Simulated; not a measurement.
# Cu_i (void) in SrO (Fm-3m), charge 0, part 2 of 2

How does the lattice of SrO (Fm-3m) respond to Cu_i (void) at charge 0, and which states lie at the filling edge? The model is a cell of 54 host atoms with 1 Cu put in.

Plane-wave PAW DFT, r2SCAN; relaxation and single points of a defect supercell.

So far: The structure; Relaxing the atoms, r2SCAN.

## Step 2: Relaxing the atoms, r2SCAN (continued)

Level of this step: plane-wave PAW DFT, r2SCAN; relaxation of all atoms of a defect supercell; PAW set soft_1.

Step by step:

```csv
step,energy less that of the first step (eV),largest force component (eV/Å)
1,0.0000,3.1508
2,-2.3199,0.9095
3,-2.6282,0.3172
4,-2.6642,0.1332
5,-2.6700,0.0437
6,-2.6718,0.0082
```

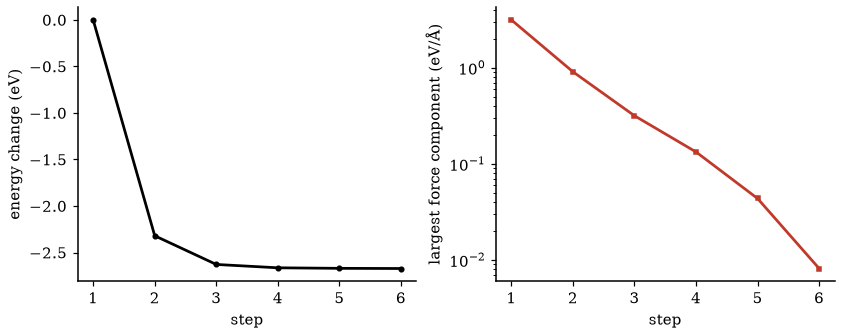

Energy and largest force along the relaxation.

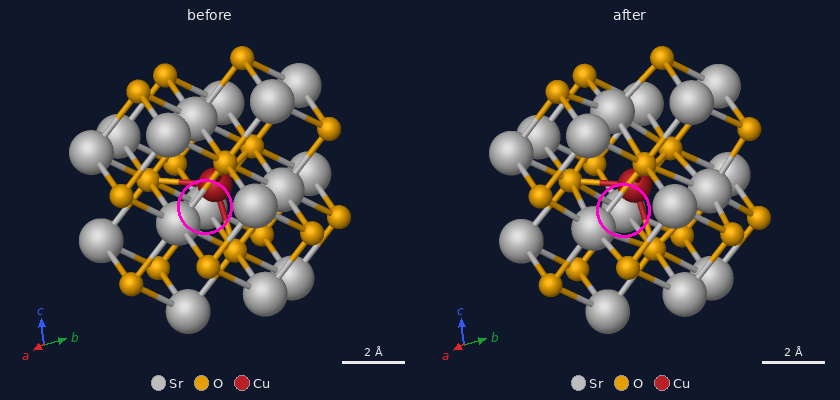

Before and after: the atoms that start within 5 Å of the centre. Sr5, which moves most, is ringed if it is among them.

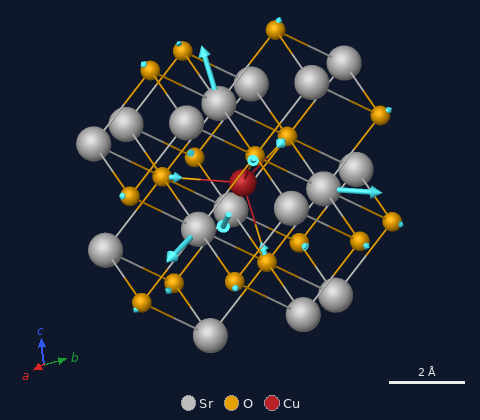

Displacements in the relaxation from the typed sites near the centre, exaggerated, the mean shift taken out; the longest in the cell stands for 0.29 Å.

The atoms that moved most (Å, from the sites as typed, ahead of the random displacement, the mean shift of all atoms taken out):

```csv
atom,dx,dy,dz,length
Sr5,-0.167,-0.167,-0.167,0.289
Sr1,0.162,0.163,-0.157,0.278
Sr11,0.162,-0.157,0.162,0.277
Sr23,-0.155,0.161,0.161,0.275
O26,-0.051,-0.050,-0.050,0.087
O8,-0.041,0.049,0.050,0.081
O20,0.049,-0.040,0.050,0.081
O30,0.049,0.050,-0.040,0.080
```

The largest force component ends at 0.0082 eV/Å, within the tolerance of 0.02 eV/Å. The energy fell by 2.67 eV, counted from the randomly displaced start.

Neighbours of Cu55 at the end:

```csv
atom,distance (Å)
O8,2.148
O20,2.152
O30,2.153
O26,2.157
Sr5,2.514
Sr11,2.514
Sr1,2.515
Sr23,2.515
```

## Step 3: Levels and charges at this geometry

Defect states can disperse in a cell of this size, so the energy is taken again at a 2×2×2 shifted mesh, on the relaxed structure. This run also reports how far each state near the gap is spread, and the spin density at the nuclei.

The sampling is now a 2×2×2 shifted mesh.

The input, q0_M1.point/input.yaml:

```yaml
crystal:
  checkpoint: "../q0_M1.relax.run"
  host: checkpoint
basis:
  ecutwfc: 500
  xc_grid: 2
hamiltonian:
  xc: r2scan
  pseudopotentials: { kind: paw, paw: { folder: soft_1 } }
kpoints:
  mp_grid: { grid: [2, 2, 2], shift: [0.5, 0.5, 0.5] }
magnetization:
  spin_polarized: true
  initial_magnetization: 1
  spin_locking: { lock_magnetization: hard }
scf:
  occupations: { method: fermi_dirac, width: 0.01 }
  max_iter: 60
output:
  forces: true
  eigenvalues: true
  charged_corrections:
    epsilon: 3.86
    static_epsilon: 21.43
    defect_position: [0.25, 0.25, 0.916667]
  eigenstates: { localisation: true }
  populations: true
  efg: {}
  band_densities: [{ bands: [v1, v1] }, { bands: [c1, c1] }]
  write_density: true
  write_potential: true
  volumetric_format: npy
  elf: true
checkpoint:
  read: "../q0_M1.relax.run"
  write: "../q0_M1.point.run"
  compress: false
  write_wavefunctions: false
  write_every: 100000
```

Command:

```
> dft run input.yaml --threads 4 --pin off --max-ram 15073MiB --backend cpu --events-out ev --progress --plain --runs-dir out
```

Numbers of over 12 decimals in the logs are rounded to 6 here.

The program printed:

```text
[...]
crystal.checkpoint: the structure is that of <dir>, a `relax` run, at its step 6: its result, under r2scan at a charge of 0 e; 55 atoms read, 0 with a starting moment; crystal.structure_sha256 for this input is
Sr: output.efg is read without spin–orbit coupling, which moves field gradients at and beside such atoms by some per cent and up to a factor of two; PAW files take it under magnetization.noncollinear and magnetization.spin_orbit
[...]
Crystal: 55 atoms, lattice volume = 927.516 Å³
Basis set: ecut = 500 eV, 23505 PW (Γ), exchange–correlation on 160×160×160 points (8 copies of the dense FFT grid, shifted against one another)
Bands: 281, of which v1, the nominal top of the filled ones, is band 226 counted from 1 (225 counted from 0)
Symmetry: 1 space group operations
[...]
k-points: 4 of 8 (time reversal used)
[...]
Stability of the state it starts from, as read at its close in the collinear treatment: not read, because the mixer in use, unlike msr1, does not test its closes by its own steps (another_mixer); its run was given moments
Starting moments: Σ|m| = 1 μB on 55 of 55 sites; this step starts from the density that it was given
[...]
SCF iter  10: F=-118056.355365 eV  HF=-118056.355365 eV  |F-HF|=2.90e-8  |Δ(HF+E_count)|=   1.38e-7  Δρ=1.62e-6 (↑1.62e-6 ↓1.55e-6)  dr2=6.19e-8  dr2_τ=3.69e-10  dr2_m=9.65e-11  M=1.000 μB ∫|m|=1.124 μB  ethr=2.22e-11  ⟨swp⟩=19.9  Hψ=20591  notcnv=0
SCF 1 converged in 10 iterations: F = -118056.355365 eV  dr2 = 6.19e-8
[...]
this state was not tested for a lower state beside it, because the mixer in use, unlike msr1, does not test its closes by its own steps (another_mixer; see scf.mixing.algorithm and scf.lower_state_search)
SCF converged after 10 iterations
Magnetization: 1.0000 μB (226.0000 up, 225.0000 down)
Absolute magnetization: 1.1238 μB (∫|ρ↑−ρ↓|, with the PAW one-centre terms)
[...]
Per-site moments (μB) at R_I (Å): [(0.00946197, 1.014713), (-0.00139214, 1.015688), (0.011006, 1.057606), [... 52 left out ...]
Free energy (F): -118056.355365 eV
[...]
Internal energy: -118056.355261 eV  (E = F + TS)
E sigma→0 (E₀):  -118056.355313 eV
Entropy (-TS):   -0.000104 eV (-0.002 meV/atom)
Fermi energy:    11.807352 (↑ 11.923889, ↓ 10.130796) eV
[...]
--- Forces (eV/Å), atoms counted from 1 ---
  atom   1  Sr     0.03438401     0.02962378    -0.04461614
  atom   2  O     -0.02290800    -0.02163062     0.05513682
  [... 2 atoms left out ...]
  atom   5  Sr     0.00768977     0.00937829     0.00909402
  [... 2 atoms left out ...]
  atom   8  O     -0.10504162     0.06787142     0.06766525
  [... 2 atoms left out ...]
  atom  11  Sr     0.03626678    -0.04343648     0.03521254
  [... 8 atoms left out ...]
  atom  20  O      0.07091514    -0.10893379     0.07041522
  [... 2 atoms left out ...]
  atom  23  Sr    -0.04854560     0.03641509     0.03756788
  [... 2 atoms left out ...]
  atom  26  O     -0.05309628    -0.05432746    -0.05584983
  [... 3 atoms left out ...]
  atom  30  O      0.07155773     0.06973008    -0.10988762
  [... 4 atoms left out ...]
  atom  35  Sr    -0.02681674     0.01941621     0.00301024
  [... 19 atoms left out ...]
  atom  55  Cu    -0.02150413    -0.01762808    -0.02082020
  max |Σ_I F_I| component: 4.47e-3 eV/Å
--- PAW observables at the nuclei: V_zz in 10²¹ V/m², potentials from the cell's mean, atoms counted from 1 ---
  atom   1  Sr V_zz =    +2.609984   η = 0.0426   by run symmetry: allowed
            electrostatic potential = -5511.583700 V   contact ρ = 414137.579859 e/Å³   contact ρ_s (e/Å³): all electrons +0.031276, valence +0.021586
  [... 6 lines on atoms farther from the defect left out ...]
  atom   5  Sr V_zz =    +2.777277   η = 0.0053   by run symmetry: allowed
[...]
atom   8  O  V_zz =    +4.107594   η = 0.0171   by run symmetry: allowed
[...]
atom  11  Sr V_zz =    +2.602490   η = 0.0365   by run symmetry: allowed
[...]
atom  20  O  V_zz =    +4.089133   η = 0.0180   by run symmetry: allowed
[...]
atom  23  Sr V_zz =    +2.575365   η = 0.0411   by run symmetry: allowed
[...]
atom  26  O  V_zz =    +3.993829   η = 0.0021   by run symmetry: allowed
[...]
atom  30  O  V_zz =    +4.084223   η = 0.0189   by run symmetry: allowed
[...]
atom  35  Sr V_zz =    +0.935248   η = 0.1601   by run symmetry: allowed
[...]
atom  55  Cu V_zz =    +0.298572   η = 0.5044   by run symmetry: allowed
[...]
--- Band table (eV; the first three rows and the last of 8) ---
[...]
[... further k-points left out ...]
--- Löwdin populations: 55 sites ---
  site symbol       q [e]    m [muB]
     0     Sr      8.3133     0.0016
     1      O      7.3770    -0.0022
  [... 2 atoms left out ...]
     4     Sr      8.3137     0.0019
  [... 2 atoms left out ...]
     7      O      7.3171     0.0028
  [... 2 atoms left out ...]
    10     Sr      8.3133     0.0016
  [... 8 atoms left out ...]
    19      O      7.3175     0.0027
  [... 2 atoms left out ...]
    22     Sr      8.3134     0.0016
  [... 2 atoms left out ...]
    25      O      7.3201     0.0026
  [... 3 atoms left out ...]
    29      O      7.3175     0.0027
  [... 4 atoms left out ...]
    34     Sr      8.3290     0.0015
  [... 19 atoms left out ...]
    54     Cu     18.4229     0.0426
  spilling = 0.019629 (of n_electrons = 451.000000)
--- Band densities, each state counted as filled ---
  window                                       electrons  max residual (eV)  cut levels
  bands: [v1, v1]                    1.000000 + 1.000000             4.7e-4           0
  bands: [c1, c1]                    1.000000 + 1.000000             4.4e-4           2
```

Run time: 5.6 min. Hardware: 4 threads of Arm Neoverse V1, shared host; peak memory 6.8 GiB.

Under r2SCAN at a 2×2×2 shifted mesh the largest force component on this structure is 0.11 eV/Å, so it isn't at rest in these settings.

From eigenstates.tsv, first k-point; energies on the run's zero. The participation number counts the atoms that a state is spread over, of 55; bands count from 0.

```csv
spin,band,energy (eV),occupation,participation,largest share on,share
down,219,7.590,1.00,12.9,O6,0.16
down,220,8.137,1.00,2.3,Cu55,0.65
down,221,8.137,1.00,2.3,Cu55,0.65
down,222,8.488,1.00,2.4,Cu55,0.62
down,223,8.509,1.00,2.5,Cu55,0.61
down,224,8.511,1.00,2.5,Cu55,0.61
down,225,11.930,0.00,47.3,Cu55,0.05
down,226,12.028,0.00,48.6,Sr15,0.03
down,227,12.028,0.00,48.6,Sr39,0.03
down,228,12.378,0.00,47.4,Cu55,0.06
down,229,12.507,0.00,48.5,Sr7,0.03
up,220,8.126,1.00,2.3,Cu55,0.64
up,221,8.127,1.00,2.3,Cu55,0.64
up,222,8.472,1.00,2.4,Cu55,0.62
up,223,8.495,1.00,2.5,Cu55,0.61
up,224,8.497,1.00,2.5,Cu55,0.61
up,225,11.865,1.00,46.5,Cu55,0.06
up,226,11.989,0.00,48.5,Sr15,0.04
up,227,11.989,0.00,48.5,Sr39,0.03
up,228,12.319,0.00,47.2,Cu55,0.06
up,229,12.470,0.00,48.5,Sr7,0.03
up,230,12.470,0.00,48.5,Sr23,0.03
```

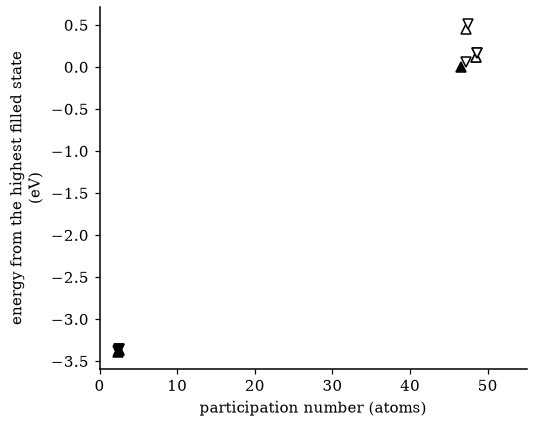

States next to the filling edge at the first k-point: energy against spread. Filled marks are occupied, open marks empty; triangles up and down are the spins.

Löwdin populations of the atoms near the centre, and their excess over far atoms of the same element, which can also hold differences between inequivalent host sites (the log counts sites from 0):

```csv
atom,distance from the centre (Å),electrons,excess
Cu55,0.01,18.423,-
O26,2.15,7.320,-0.054
O20,2.15,7.317,-0.056
O30,2.15,7.318,-0.056
O8,2.15,7.317,-0.057
Sr23,2.51,8.313,-0.017
Sr1,2.51,8.313,-0.017
Sr11,2.51,8.313,-0.017
```

The atoms' spheres hold 0.25 of the 1 μB, none over 0.02 μB.

Isotropic hyperfine couplings from the contact spin densities (Fermi contact term with core polarisation, no dipolar part), the largest:

```csv
atom,isotope,distance from the centre (Å),contact spin density (e/Å³),A (MHz)
Cu55,63Cu,0.01,2.97,522.2
O8,17O,2.15,0.0685,-6.2
O20,17O,2.15,0.0683,-6.1
O30,17O,2.15,0.0682,-6.1
O26,17O,2.15,0.0550,-4.9
Sr25,87Sr,6.70,-0.0577,1.7
Sr51,87Sr,6.71,-0.0554,1.6
Sr3,87Sr,5.61,-0.0535,1.5
Sr41,87Sr,5.62,-0.0535,1.5
Sr17,87Sr,5.61,-0.0535,1.5
```

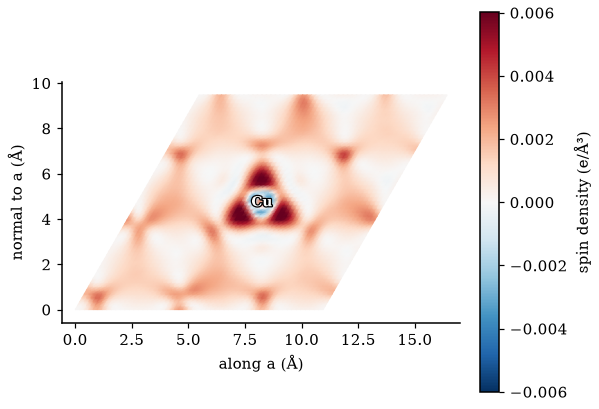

Spin density in the ac plane at fractional y = 0.250, through the centre, with atoms of Cu within 0.45 Å of it.

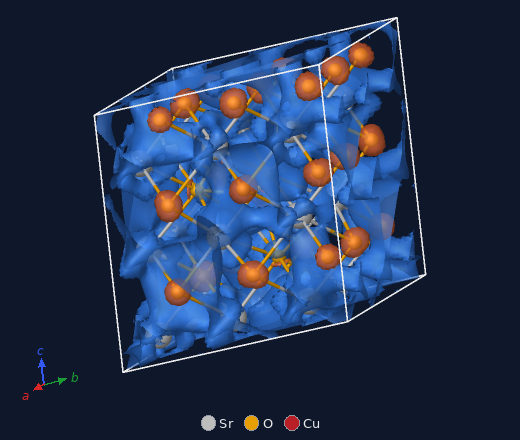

Surfaces of spin density = ±0.0016 e/Å³, which hold about 50 % of the integral of its size. The two colours are the two signs. Bonds to atoms that aren't drawn are left out.

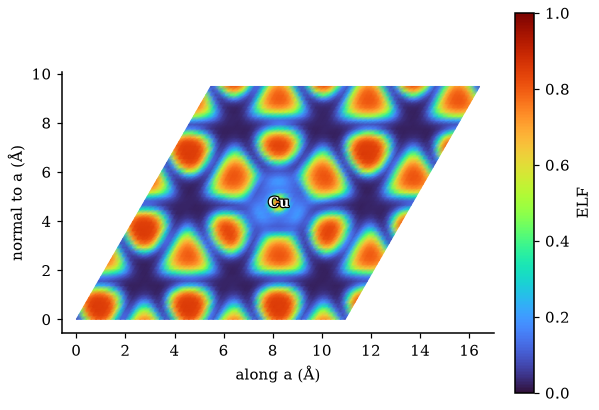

ELF in the ac plane at fractional y = 0.250, through the centre, with atoms of Cu within 0.45 Å of it. It is the smooth field of the valence electrons, not physical close to the nuclei.

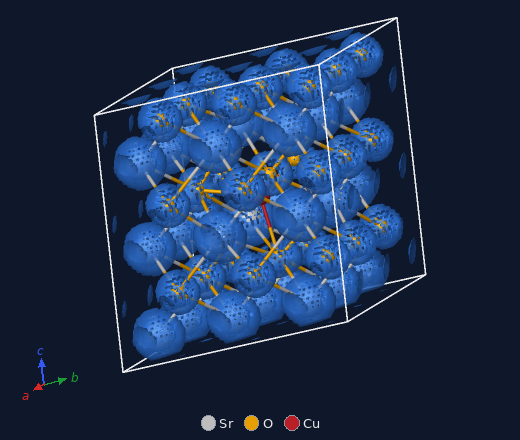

Surface of ELF = 0.8. Bonds to atoms that aren't drawn are left out.

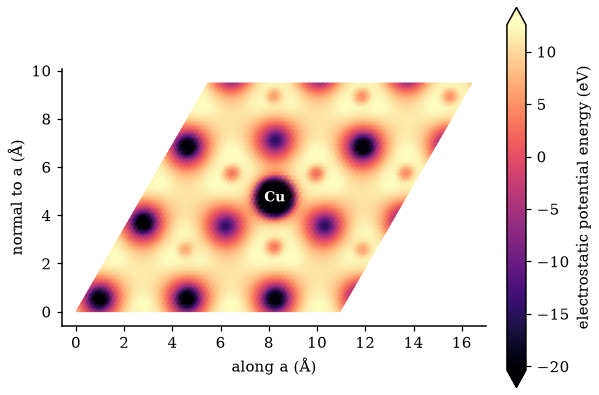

Electrostatic potential energy in the ac plane at fractional y = 0.250, through the centre, with atoms of Cu within 0.45 Å of it. With pseudopotentials it is smooth inside the atoms' cores, unlike the true potential.

From the caveats of place-levels on the r2SCAN run of this state at a 2×2×2 shifted mesh, each cut to its opening words:

- charge 0 (1 μB): a band-filling correction moves a carrier to the host's band edge, which changes its energy by -0.067 eV
- charge 0 (1 μB): its alignment with the host at atomic sites is doubtful: the mean over the far sites moves by -0.0828 eV from their farther parts to their nearer, more than [...]
- charge 0 (1 μB): its displacements don't fall off away from the defect: farther atoms stand 0.023 Å off the host's places
- charge 0 (1 μB): its moments are held at its close (magnetization.spin_locking), by a field of 0.058 eV a Bohr magneton, and its energy and levels are of the state that this [...]
- charge 0 (1 μB): flagged: stability check not made

## Step 4: Summary of results

```yaml
charge: 0
total_moment: 1.00 μB, locked in the input
energy_gained_in_the_first_finished_relaxation_of_this_state_as_set_up: 2.67 eV, from the start as set up
largest_displacement_from_the_places_given_at_the_start: 0.29 Å
neighbours_of_cu55: O 2.15, O 2.15, O 2.15, O 2.16, Sr 2.51, Sr 2.51, Sr 2.51, Sr 2.52 Å
states_at_the_filling_edge: highest filled above lowest empty
```

In words: At charge 0 the cell relaxes by 2.67 eV from its start (a figure that depends in part on that start) in its first finished relaxation; after the last one (r2SCAN) atoms stand up to 0.29 Å from the places given at the start. place-levels (r2SCAN) holds charge 0 at 1 μB, and puts (+1/0) at 3.85 eV (with band filling) above the valence top, with a gap of 3.80 eV. The energy fell by 2.672 eV from the randomly displaced start; against the sites as typed, Sr5 ends farthest off, by 0.29 Å, once the mean shift is taken out. Under r2SCAN at a 2×2×2 shifted mesh, the highest filled level lies above the lowest empty one, over k-points or spin channels, under a smearing of 0.01 eV. Under r2SCAN at a 2×2×2 shifted mesh, the place-levels run that reads this state adds a band-filling term of -0.07 eV, which it does where it finds carriers beyond a band edge of the host. Under r2SCAN the spin or a carrier reads as spread out; as far as it is, those hyperfine couplings shrink as the cell grows and aren't those of a centre alone. What this leaves open: r2SCAN makes the gap too small and tends to spread out bound carriers; force components of up to 0.11 eV/Å remain in a run at the final settings.

[Logs are printed without paths, hosts, clocks, repeated set-up lines and the standing remarks that a program may print on its own settings, such as how far it seeks lower states.]

[Hosts, paths, dates, database ids (printed as entryN), source tags and the programs' standing remarks are cut or masked in the printed files.]

[A defect's name tells the site on which it was built; relaxed atoms can leave that site.]

[For some hosts the program warned that the k-mesh of the response run may be too coarse for force constants and the static dielectric constant; such warnings are not shown here.]
